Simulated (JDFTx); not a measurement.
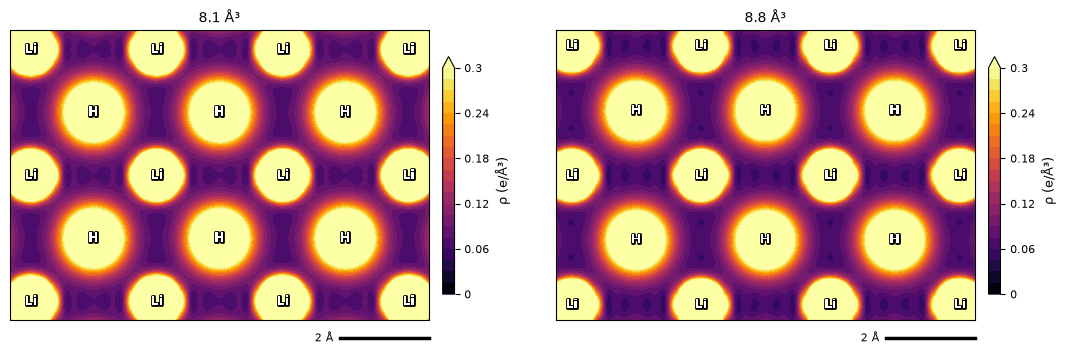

LiH. The valence electron density of cells scaled evenly to different volumes (given per atom above each panel), on the (011) plane of each (indices in the axes of the cell below), at one length scale and on one colour scale.

Theory: JDFTx 1.7.0 (patched build), Kohn-Sham DFT of a periodic cell, PBE, PseudoDojo-SR-PBE-0.5-standard.

The density is the valence pseudo-density of a pseudopotential calculation; it isn't the true density close to the nuclei.

The largest cell:

```
Li H
1.0
     0.00000    2.06355    2.06355
     2.06355    0.00000    2.06355
     2.06355    2.06355    0.00000
Li H
1 1
Direct
  0.00000 0.00000 0.00000
  0.50000 0.50000 0.50000
```

| volume (Å³/atom) | Li–H contact in the plane (Å) | ρ at its midpoint (e/Å³) | pressure (GPa) | gap on the mesh (eV) | 
| --- | --- | --- | --- | --- |
| 8.11 | 2.009 | 0.124 | −0.3 | 3.19 | 
| 8.45 | 2.037 | ? | ? | ? | 
| 8.79 | 2.064 | 0.113 | −2.8 | 3.22 | 

### Estimate the missing row, and compare with the calculation.

Over the known rows ln ρ falls by 1.69 per Å of Li–H distance (the line through the two), which gives 0.118 e/Å³ at 2.037 Å; the calculation gives 0.119 e/Å³. For the pressure, a straight line in volume between the neighbouring rows gives −1.6 GPa; the calculation gives −1.7. For the gap on the mesh, a straight line in volume between the neighbouring rows gives 3.21 eV; the calculation gives 3.21.

Time and hardware: 3 timed runs behind this (PBE equation of state; inputs of 2 atoms) took 9.6 to 9.8 s of wall time each, on one thread of Arm Neoverse V1. Launch command: `jdftx -c 1 -i LiH.in -o LiH.out`. The hosts were shared, so the times are rough.
